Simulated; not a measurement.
**Run report: CH$_{3}$BSi$_{2}$, single-point calculation**

The run: single-point calculation of CH$_{3}$BSi$_{2}$. Method and program: RKS wB97M-V/def2-TZVPP.

The geometry comes from this level: PBE0-D4/def2-TZVP.

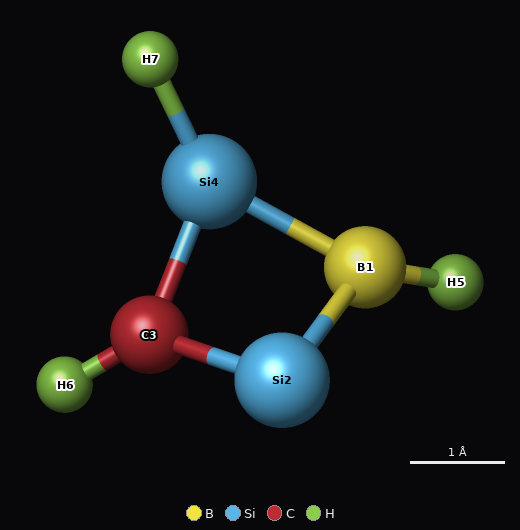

Figure 1. The input geometry (ball-and-stick view, seen at a tilt; atoms are numbered from 1 in the order of the input). Bond lengths as drawn: B–H 1.19 Å, B–Si 1.89 to 2.03 Å, C–H 1.08 Å, C–Si 1.78 to 1.82 Å and H–Si 1.49 Å.

### Results in brief

```csv
quantity,value
outcome,converged
total energy,−17513.1725 eV
SCF solution under orbital rotations,stable
hardware,"2 threads of Arm Neoverse V1, 23 GiB of memory available, shared host"
wall time,12 s (CPU time 22 s)
peak memory,0.41 GiB
```

### Input
```yaml
crystal:
  periodic: [false, false, false]
  atoms:
    - {symbol: B, position_ang: [-0.345131, -0.230994, -1.057116]}
    - {symbol: Si, position_ang: [-0.157251, -2.048520, -0.165992]}
    - {symbol: C, position_ang: [-0.295539, -0.939735, 1.267553]}
    - {symbol: Si, position_ang: [0.575815, 0.393679, 0.474170]}
    - {symbol: H, position_ang: [-1.058994, 0.145853, -1.928123]}
    - {symbol: H, position_ang: [-0.737805, -1.081450, 2.247915]}
    - {symbol: H, position_ang: [1.862013, 1.015593, 0.911128]}
basis:
  gaussian: {orbitals: def2-TZVPP}
hamiltonian: {xc: {name: wB97M-V}}
```

Run as:
```bash
dft run in.yaml --threads 2 --pin off --events-out ev --progress --plain --max-ram 4352MiB
```

### What the program printed
```
Functional definition: wB97M-V
  name "wB97M-V"
  cite "Mardirossian & Head-Gordon, J. Chem. Phys. 144, 214110 (2016) doi:10.1063/1.4952647"
  cite "Becke, J. Chem. Phys. 107, 8554 (1997) doi:10.1063/1.475007"
  cite "Vydrov & Van Voorhis, J. Chem. Phys. 133, 244103 (2010) doi:10.1063/1.3521275"
  # Of w^i u^j: cxij and so on, Table III.
  parameter omega = 0.3/bohr
  parameter cx = 0.15
  parameter cx01 = 1.007
  parameter cx10 = 0.259
  parameter css00 = 0.443
  parameter css04 = -1.437
  parameter css10 = -4.535
  parameter css20 = -3.390
  parameter css43 = 4.278
  parameter cos00 = 1.000
  parameter cos10 = 1.358
  parameter cos20 = 2.924
  parameter cos21 = -8.812
  parameter cos60 = -1.390
  parameter cos61 = 9.142
  parameter b = 6.0
  parameter c = 0.01
  gx(w, u) = 1 - cx + cx01*u + cx10*w
  gss(w, u) = css00 + css04*u^4 + css10*w + css20*w^2 + css43*w^4*u^3
  gos(w, u) = cos00 + cos10*w + (cos20 + cos21*u)*w^2 + (cos60 + cos61*u)*w^6
  exchange = spin_sum(e_x_unif_sr(omega)*gx(b97_w, b97_u_x)) + cx*exact_x_sr(omega) + exact_x_lr(omega)
  correlation = spin_sum(e_c_pw_mod_same_spin*gss(b97_w, b97_u_same))
      + integral(e_c_pw_mod_opposite_spin*gos(b97_w_opposite, b97_u_opposite)) + vv10(b, c)
1108 factors; their error is unknown
252 factors; integrals over basis functions are off by at most 9.1e-6 eV
mean field evaluation 1: about -17508.2320 eV, gradient 4.5e1 eV
mean field evaluation 2: about -17507.0563 eV, gradient 4.8e1 eV
mean field evaluation 4: about -17513.1364 eV, gradient 2.8e0 eV
mean field evaluation 8: about -17513.1700 eV, gradient 9.4e-2 eV
mean field evaluation 16: about -17513.1724 eV, gradient 3.7e-4 eV
mean field -17513.17240799 eV, -643.5972151390 hartree, gradient 4.6e-5 eV, S^2 0.000000; 0 other end points of the search recorded, 0 dependent functions left out
reference -17513.17245625 eV, -643.5972169126 hartree; 21, 21 occupied and 167, 167 virtual orbitals, 1108 factors
Total energy: -17513.17245625 eV, -643.5972169126 hartree
```
